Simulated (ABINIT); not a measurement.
# Bands of CdH₂O₂ along high-symmetry lines

CdH₂O₂ (space group P3̄m1, No. 164); a = 3.516 Å and c = 4.643 Å. The bands below were taken from a PBEsol calculation by ABINIT (a plane-wave cutoff of 1279 eV). Dots are the computed points. Zero is the top of the valence band.

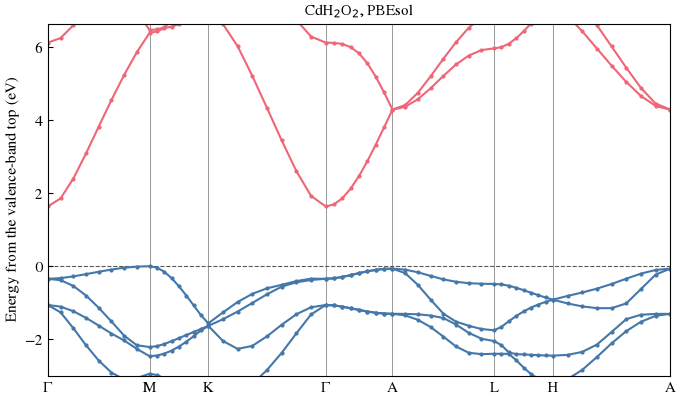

## Read from the plot

1. Where on the path is the highest filled state?
2. Where does the lowest empty state lie?
3. Is the gap on this path direct, and how large is it?

## Answers

1. At M.
2. At Γ.
3. Indirect, 1.64 eV; the smallest vertical gap is 1.98 eV.

PBEsol as a rule gives too small a gap, so the measured one is probably larger. Spin–orbit coupling isn't included.

Wall times in the study that this comes from, which may hold more runs than are used here (ABINIT, PBEsol, CdH2O2, 5 atoms, cutoff 47 Ha), all on 4 MPI ranks of AMD EPYC 9R45 (Zen 5), shared host:

| run | k-mesh | wall time |
| --- | --- | --- |
| SCF | 6×6×4 | 22 s |
| bands | – | 28 s |

Each time is that of one step. Some steps read the files of earlier runs, which need not all be listed here.
